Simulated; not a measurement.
# Relaxation around an F vacancy in ScOF

An F vacancy in ScOF, a crystal with space group P2₁/c: neutral, in a supercell of 95 atoms whose total spin moment was set to 1 μB. The atoms were relaxed with PBEsol.

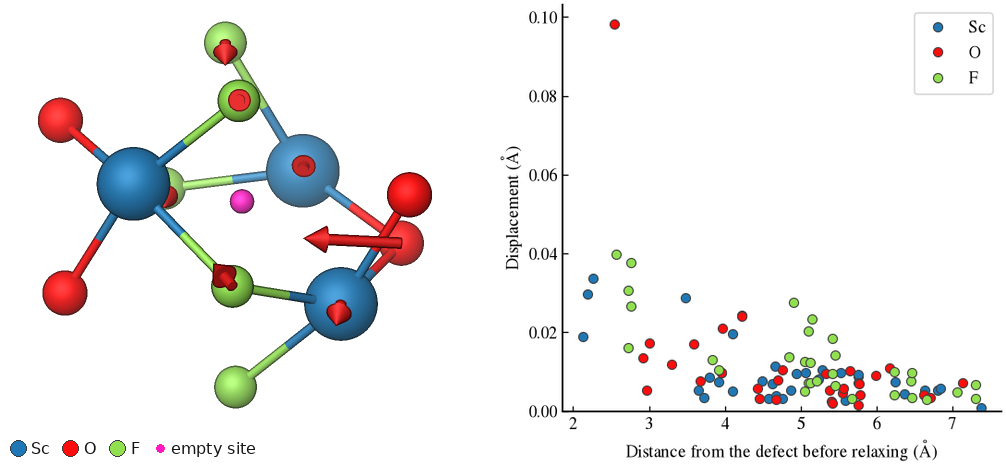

Left: the surroundings of the defect before relaxing, with arrows 15 times as long as the displacements. Right: how far each atom moves.

The nearest neighbours of the empty site are three Sc. Their distance from it grows from 2.19 to 2.21 Å on average. The largest displacement is 0.10 Å; beyond 5.2 Å, half the shortest distance between a defect and its periodic image, no atom moves by more than 0.02 Å.

Run time: 3 min on 4 threads of Arm Neoverse V1, shared host (relaxation of atoms, PBEsol, spin-polarised, Sc32O32F31, 95 atoms, k-mesh 1×1×1, cutoff 420 eV).
